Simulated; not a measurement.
# Which phonons of Au the electrons damp

Gold (Au), cubic, space group Fm3̄m (No. 225); a = 4.159 Å. Computed with PBE: phonons by linear response on 8 × 8 × 8 wavevectors and couplings interpolated to a 40 × 40 × 40 mesh, at the computed lattice constants. The area of each dot shows the half width of that phonon.

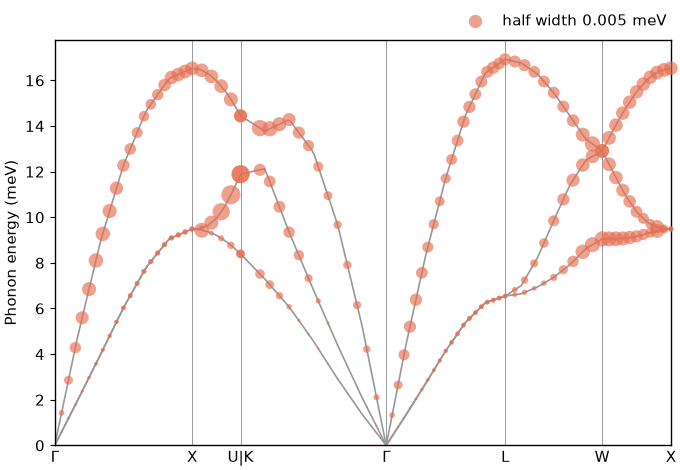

Phonons decay into electron–hole pairs, which gives them a width. The largest half width on these lines is 0.010 meV, for a phonon of 11.0 meV between U and X, about 20 % of the way from U. Dots stand at the 79 wavevectors for which widths are at hand; bare stretches of the lines say nothing on damping. Summed over the whole zone the coupling constant is λ = 0.20.

Spin–orbit coupling is left out; with Au in the crystal it can change these values noticeably.

Run time: 2.7 min on 1 × NVIDIA GB200 (shared by up to 2 runs) with 16 threads of Arm Neoverse V2, shared host (DFPT phonons and electron-phonon coupling, PBE, Au, 1 atom, k-mesh 24×24×24, cutoff 420 eV, q-mesh 8×8×8, dense mesh 40×40×40).
